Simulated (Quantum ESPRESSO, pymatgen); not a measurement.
# Which functional gets the lattice constants of Al₂O₃ right?

Corundum (Al₂O₃) (space group R3̄c, No. 167); a = 4.758 Å and c = 12.990 Å, as measured (doi:10.1107/S1600576714003379). The cell and the atoms were relaxed at zero pressure with seven functionals in Quantum ESPRESSO.

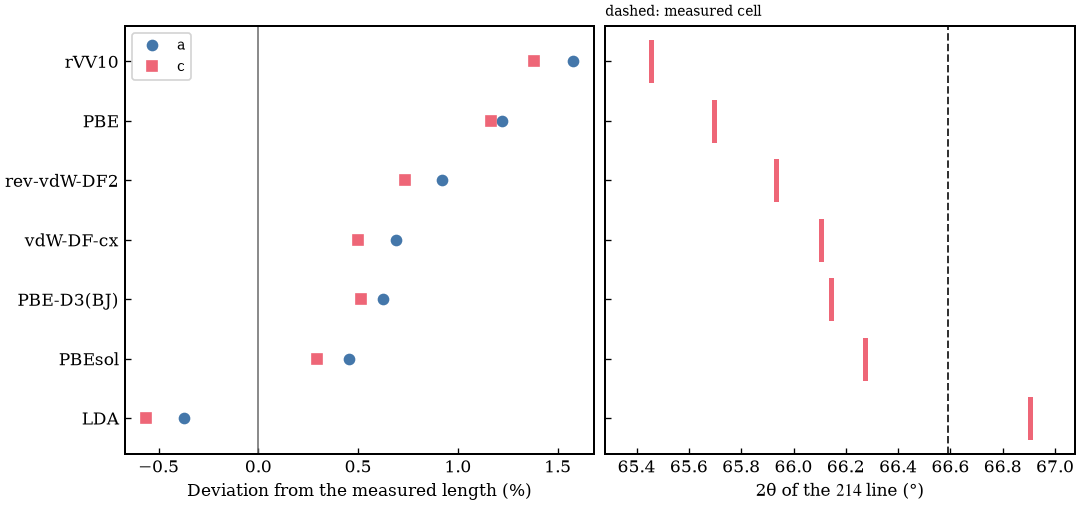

LDA and PBEsol come closest to the measured volume (−1.3 % and +1.2 %); LDA gives the smallest cell (−1.3 %) and rVV10 the largest (+4.6 %). LDA, PBEsol and PBE follow in their usual order: LDA binds most strongly, PBE least. The dispersion correction in PBE-D3(BJ) makes the cell's volume 1.8 % smaller than with PBE alone. In a powder pattern that matters: with Cu Kα radiation (1.5418 Å) the (214) line stands at 66.59° for the measured cell and between 65.45° and 66.90° for the computed ones. The computed cells leave out thermal expansion and zero-point motion, which usually make a real cell slightly larger; it was measured at 298 K.

| functional | a (Å) | c (Å) | volume (%) |
| --- | --- | --- | --- |
| measured | 4.758 | 12.990 |  |
| LDA | 4.740 | 12.917 | −1.3 |
| PBEsol | 4.780 | 13.028 | +1.2 |
| PBE-D3(BJ) | 4.788 | 13.057 | +1.8 |
| vdW-DF-cx | 4.791 | 13.054 | +1.9 |
| rev-vdW-DF2 | 4.802 | 13.085 | +2.6 |
| PBE | 4.816 | 13.141 | +3.7 |
| rVV10 | 4.833 | 13.169 | +4.6 |

Run times and hardware (Al2O3), on shared hosts:

| program | run | level | atoms | k-mesh | cutoff | hardware | wall time |
| --- | --- | --- | --- | --- | --- | --- | --- |
| pymatgen | X-ray powder pattern | – | – | – | – | 8 threads of Arm Neoverse N1 | 3.5 s |
| Quantum ESPRESSO's pw.x | cell relaxation | PBE | 10 | 7×7×7 | 544.2 eV | 8 MPI ranks of Arm Neoverse N1 | 3.4 min |
| Quantum ESPRESSO's pw.x | cell relaxation | PBEsol | 10 | 7×7×7 | 544.2 eV | 8 MPI ranks of Arm Neoverse N1 | 2.6 min |
| Quantum ESPRESSO's pw.x | cell relaxation | LDA | 10 | 7×7×7 | 544.2 eV | 8 MPI ranks of Arm Neoverse N1 | 2.2 min |
| Quantum ESPRESSO's pw.x | cell relaxation | PBE-D3(BJ) | 10 | 7×7×7 | 544.2 eV | 8 MPI ranks of Arm Neoverse N1 | 2.1 min |
| Quantum ESPRESSO's pw.x | cell relaxation | vdW-DF-cx | 10 | 7×7×7 | 544.2 eV | 8 MPI ranks of Arm Neoverse N1 | 2.6 min |
| Quantum ESPRESSO's pw.x | cell relaxation | rVV10 | 10 | 7×7×7 | 544.2 eV | 8 MPI ranks of Arm Neoverse N1 | 3 min |
| Quantum ESPRESSO's pw.x | cell relaxation | rev-vdW-DF2 | 10 | 7×7×7 | 544.2 eV | 8 MPI ranks of Arm Neoverse N1 | 2.8 min |

[This study's Quantum ESPRESSO runs used version 7.5.]
